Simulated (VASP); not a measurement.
# Bands of LaPt₂ along high-symmetry lines, by element

LaPt₂ in the cubic space group Fd3̄m, with a = 7.774 Å. A PBEsol calculation by VASP (6 × 6 × 6 k-points). The size of the dots shows how much of each state lies on each element, as shares of the weight projected on atoms.

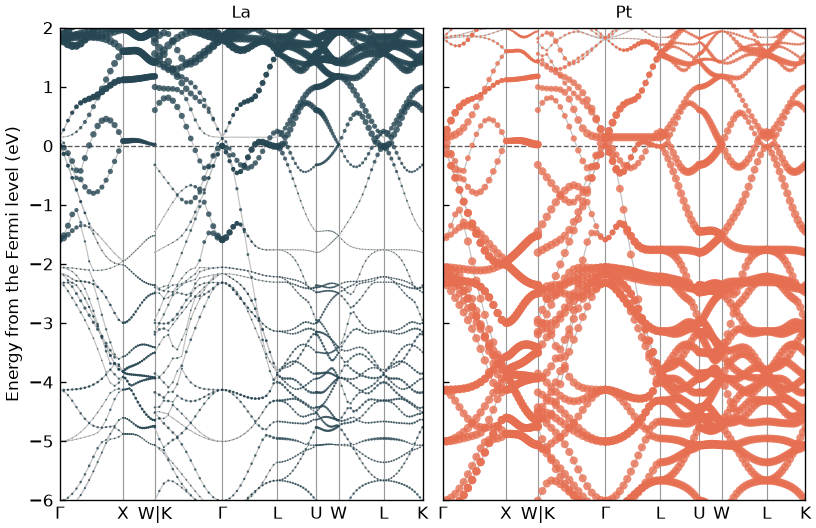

Within 0.3 eV of the Fermi level the states on these lines have 71 % of their weight on Pt and 29 % on La. No spin–orbit coupling is included, which for Pt changes the bands noticeably.

Cost of the run (VASP, SCF and bands, PBEsol, LaPt2, 6 atoms, k-mesh 6×6×6, cutoff 400 eV): 2 min of wall time on 4 MPI ranks of Intel Xeon Platinum 8124M at 3.00GHz (Skylake/Cascade Lake), shared host.
